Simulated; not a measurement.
# The (100) face of CsCl-type YZn (8-atom slab): surface electronic structure, part 3 of 4

Wanted: the bands by layer, the work function or ionisation potential, and valence spectra of the (100) face of CsCl-type YZn (8-atom slab).

DFT, LDA, plane-wave PAW, default files, scalar-relativistic.

So far, work function, upper face (eV): step 3 (relaxation) 3.22.

## 4. Bands by layer (continued)

Peaks of A(k,E) at the labelled points: for each region the eleven nearest the zero at most, each over 6 % of that point's highest, and the highest may be left out; weight and spread sum the levels within three half widths or 0.3 eV, so near peaks share levels. Peaks of the spectral function, the first 40 of 83 rows:

```
point  weight on  E (eV)  A (1/eV)  weight near the peak  rms spread of levels (eV)
    M      total   -7.08     25.64                    20                      0.115
    M      total   -4.18     2.134                     2                      0.234
    M      total   -3.72     2.214                     2                      0.234
    M      total   -3.06     2.127                     1                          0
    M      total   -1.98     5.197                     5                      0.258
    M      total   -1.48     4.266                     5                      0.258
    M      total   -0.76     3.973                     2                          0
    M      total    0.22     5.538                     4                       0.15
    M      total    1.44     2.674                     4                      0.371
    M        top   -7.12     6.051                 4.711                      0.115
    M        top   -3.72     0.601                 0.417                       0.21
    M        top   -3.06     0.515                 0.235                          0
    M        top      -2     1.493                 1.514                      0.265
    M        top   -1.48      1.27                 1.514                      0.265
    M        top   -0.78     0.717                 0.341                          0
    M        top     0.2     0.635                 0.369                      0.122
    M        top    1.18     0.855                 0.549                      0.146
    M     middle    -7.1     6.219                 4.883                       0.12
    M     middle   -4.18     0.704                 0.447                      0.153
    M     middle   -3.04     0.468                  0.23                          0
    M     middle   -1.96     1.257                 0.871                      0.174
    M     middle   -0.76     1.355                 0.781                          0
    M     middle     0.2     0.826                 0.584                      0.148
    M     middle    1.44     0.399                 0.302                      0.235
    M     bottom   -7.02     6.991                 5.071                       0.09
    M     bottom   -3.72     0.518                 0.313                      0.192
    M     bottom   -3.06     0.813                 0.452                          0
    M     bottom      -2     0.429                 0.508                      0.267
    M     bottom   -1.48     0.669                 0.508                      0.267
    M     bottom   -0.76     0.804                 0.357                          0
    M     bottom    0.22     2.797                 2.079                       0.15
    M     bottom    1.42     0.721                  0.53                      0.156
    Γ      total   -7.06     29.66                    21                      0.082
    Γ      total   -5.56     2.339                     1                          0
    Γ      total   -4.42      1.91                     1                          0
    Γ      total   -2.88     1.812                     1                          0
    Γ      total   -1.54     1.922                     1                          0
    Γ      total   -0.04     6.985                     7                       0.26
    Γ      total    1.26     3.944                     4                      0.275
    Γ        top    -7.1     6.997                 4.859                      0.073
```

The DOS has structure finer than the step of the table below, so its rows give means over 2 eV, whole bins alone (the curve runs from -25.2 to 1.23 eV). Peaks (eV: height): total -22.6: 32.9, -7.1: 117; Zn 3d -7.1: 115; Y 4d -7.1: 1.04, -4.2: 1.83, -1.3: 4.68, 0.0: 7.55; Zn 4s -4.2: 2.82; Y 5s -6.3: 0.569, -5.8: 0.704, -5.0: 0.696, -1.3: 1.50.

* holds the states left over by the projection beside any projected weight of its own, shared among the starred shells. Table of DOS by E, zero at the Fermi level; means over each step; 7 of 8 lines; values in states/eV/cell:

```
E (eV)  total    Zn 3d    Y 4d    Zn 4s     Y 5s   Y 5p*   Zn 4p*
   -24   1.90  0.00106  0.0104  0.00866  0.00533       0        0
   -22   10.1  0.00740  0.0558   0.0356   0.0284       0        0
   -20      0        0       0        0        0       0        0
   -18      0        0       0        0        0       0        0
   -16      0        0       0        0        0       0        0
   -14      0        0       0        0        0       0        0
   -12      0        0       0        0        0       0        0
   -10      0        0       0        0        0       0        0
    -8   13.2     13.0   0.131   0.0270   0.0440  0.0118  0.00306
    -6   7.80     6.74   0.104    0.460    0.458  0.0299  0.00369
    -4   2.86   0.0597   0.968     1.42    0.331  0.0644   0.0171
    -2   3.13   0.0305    1.85    0.212    0.768   0.142    0.121
     0   6.54   0.0604    4.85    0.204    0.387   0.530    0.503
```

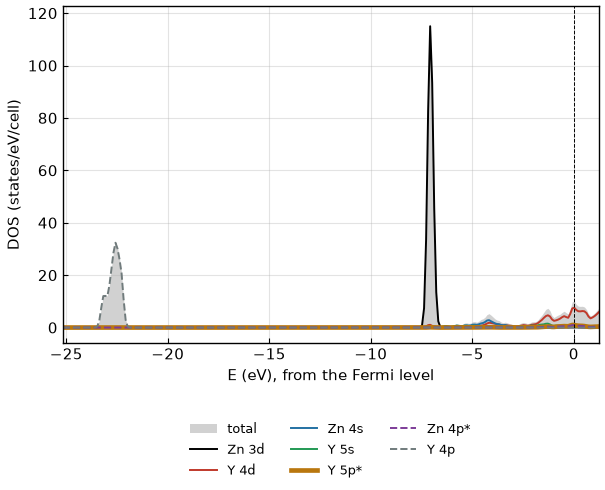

DOS against E.

Simulated valence spectra by photon energy, shown to 13 eV, since a deeper line would dwarf them at some energies; the 100 % can be that line's tail at the edge; this run's widths, added to any smearing of the DOS itself: Gaussian 0.1 eV, Lorentzian 0.1 eV plus 0.05 an eV of depth. Intensity against binding energy, zero at the Fermi level; values in % of the maximum within 13 eV:

```
binding energy (eV)  21.2 eV  60 eV  1486.7 eV  9251.7 eV
                  0     64.9   2.06       4.23       17.1
                  2     26.9   1.31       2.53       28.4
                  4     22.5   1.78       4.57       80.2
                  6     3.95   5.72       6.77       33.7
                  8     3.62   8.12       7.90       9.98
                 10    0.431  0.816      0.972       3.22
                 12        -  0.327      0.548       3.40
```

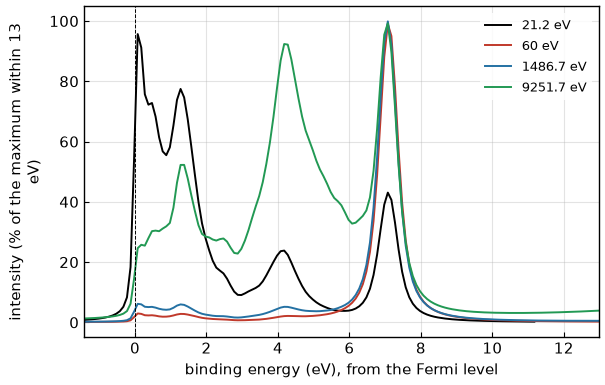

Intensity against binding energy.

Maxima picked by a test of local sharpness, so broad peaks and shoulders can be missing; peaks within 0.45 eV of a curve's cut are left out. Valence peaks, by row:

```
photon energy (eV)  binding energy (eV)  height (% of the maximum within 13 eV)  main shell  its share (%)
              21.2                  7.1                                   43.29       Zn 3d          83.24
              21.2                 4.15                                   23.98        Y 4d          96.86
              21.2                  1.3                                    77.5        Y 4d          98.68
              21.2                 0.45                                   73.18        Y 4d          98.65
              21.2                  0.1                                     100        Y 4d          98.78
                60                22.95                                   13.95        Y 4p          99.35
                60                  7.1                                     100       Zn 3d          99.73
              1487                22.65                                   65.81        Y 4p          99.73
              1487                 7.05                                     100       Zn 3d          99.08
              1487                  4.2                                   5.193       Zn 4s          47.94
              1487                  1.3                                   5.991        Y 4d          68.71
              1487                  0.1                                   6.438        Y 4d          82.22
              9252                 22.6                                   727.4        Y 4p          99.65
              9252                 7.05                                     100       Zn 3d          84.83
              9252                  4.2                                   93.07       Zn 4s          85.29
              9252                 2.45                                   27.92        Y 5s          51.87
              9252                  1.3                                   53.03        Y 5s          61.09
              9252                 0.55                                   30.58        Y 5s          44.87
              9252                 0.15                                   26.09       Zn 4s          33.78
```

The planar mean, electrostatic potential oscillates, so the rows of the table below give means over windows of 2.5 Å about each position, cut where the curve ends. Its maxima inside the range that stand out by 2 % of the span (Å: eV): 1.0: 4.37, 7.2: -3.12, 9.3: -2.79, 10.7: -4.06, 12.7: -4.11, 14.1: -3.60, 16.0: -3.15, 17.4: -5.44. Its minima: 6.5: -5.35, 8.2: -11.4, 10.0: -5.76, 11.7: -11.3, 13.3: -5.88, 15.0: -11.3, 16.8: -6.13, 18.2: -11.5.

From the Fermi level. Table of planar mean, electrostatic potential by z; means over each step:

```
z (Å)  planar mean, electrostatic potential (eV)
  0.0                                       4.21
  2.5                                       4.37
  5.0                                       2.56
  7.5                                      -6.82
 10.0                                      -4.91
 12.5                                      -7.13
 15.0                                      -6.78
 17.5                                      -7.51
 20.0                                      0.393
 22.5                                       3.20
 25.0                                       3.53
```

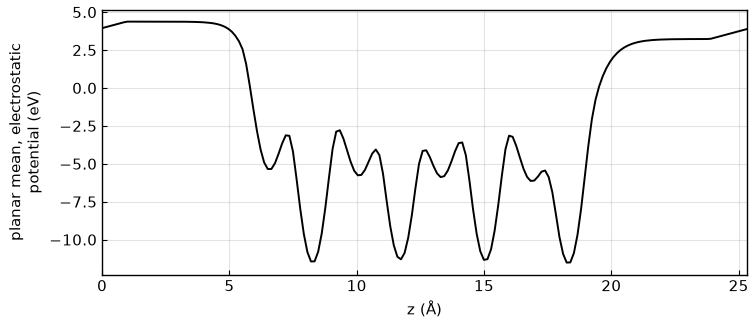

Planar mean, electrostatic potential, plotted against z.

The intensity has structure finer than the step of the table below, so its rows give means over 1 eV, whole bins alone (the curve runs from -25.2 to 1.43 eV). Peaks (eV: height): Y L-beta2 -0.8: 100.0; Zn L-alpha -7.1: 99.8.

Shapes are the site's partial DOS without matrix elements, which overweights lines from ligand s bands. Intensity against emission energy less the core level's binding energy, zero at the Fermi level; means over each step; values in % of the unpolarised maximum:

```
emission energy less the core level's binding energy (eV)  Y L-beta2  Zn L-alpha
                                                      -24      0.991       0.104
                                                      -23       1.54       0.128
                                                      -22       1.44       0.141
                                                      -21      0.924       0.148
                                                      -20      0.670       0.167
                                                      -19      0.590       0.194
                                                      -18      0.584       0.230
                                                      -17      0.619       0.278
                                                      -16      0.684       0.344
                                                      -15      0.779       0.436
                                                      -14      0.910       0.570
                                                      -13       1.09       0.779
                                                      -12       1.35        1.13
                                                      -11       1.73        1.77
                                                      -10       2.36        3.20
                                                       -9       3.57        7.39
                                                       -8       6.47        29.6
                                                       -7       10.5        81.9
                                                       -6       13.1        24.2
                                                       -5       23.6        6.72
                                                       -4       38.0        3.18
                                                       -3       44.4        1.78
                                                       -2       68.1        1.20
                                                       -1       96.8       0.948
                                                        0       74.7       0.697
```

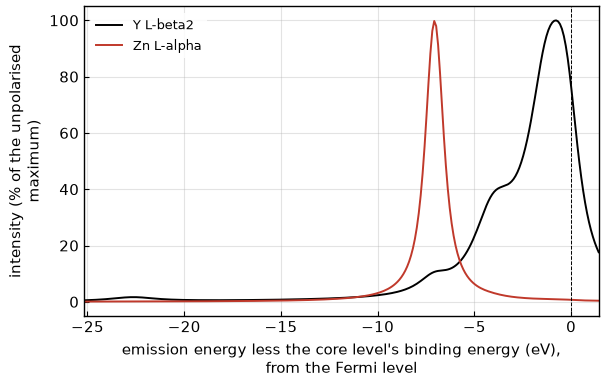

Intensity, plotted against emission energy less the core level's binding energy.

Sums over each group's atoms; left-over states aren't shared out by site. Site centres, by row:

```
       group  element  shell  occupied states  centre of occupied part (eV)  centre up to the window's top (eV)
     layer 1        Y     5s           0.9506                        -3.014                              -2.155
     layer 1        Y     4p            5.933                        -23.03                              -23.03
     layer 1        Y     4d            2.339                        -1.812                             -0.5588
     layer 2       Zn     4s            1.075                        -4.845                                -4.6
     layer 2       Zn     3d            9.932                        -7.079                              -7.063
     layer 3        Y     5s             0.91                        -3.852                              -3.637
     layer 3        Y     4p            5.912                        -22.48                              -22.48
     layer 3        Y     4d            2.656                        -2.237                              -1.144
      middle       Zn     4s            1.061                        -4.819                              -4.537
      middle       Zn     3d            9.935                        -7.056                              -7.043
      middle        Y     5s           0.9096                        -3.871                              -3.626
      middle        Y     4p            5.911                        -22.42                              -22.42
      middle        Y     4d            2.729                        -2.202                              -1.195
other layers       Zn     4s            2.391                         -4.17                              -3.847
other layers       Zn     3d            19.91                        -7.006                              -6.996
other layers        Y     5s           0.9754                         -3.54                              -3.356
other layers        Y     4p            5.931                        -22.66                              -22.66
other layers        Y     4d             2.68                        -1.974                              -1.009
```

The run (SCF, states at listed k-points, fields at the nuclei and DOS, LDA, YZn, 8 atoms, k-mesh 10×10×1, cutoff 420 eV) took 41 s on 4 threads of Arm Neoverse V1, shared host.

[end of part 3 of 4]

[Logs are printed without paths, hosts, clocks, repeated set-up lines and the standing remarks that a program may print on its own settings, such as how far it seeks lower states.]

[Hosts, paths, dates, database ids (printed as entryN), source tags and the programs' standing remarks are cut or masked in the printed files.]

[Maps of the electrostatic potential energy from the program leave out the sawtooth potential of an applied field or a dipole correction, so their vacuum need not be flat; work functions include it.]
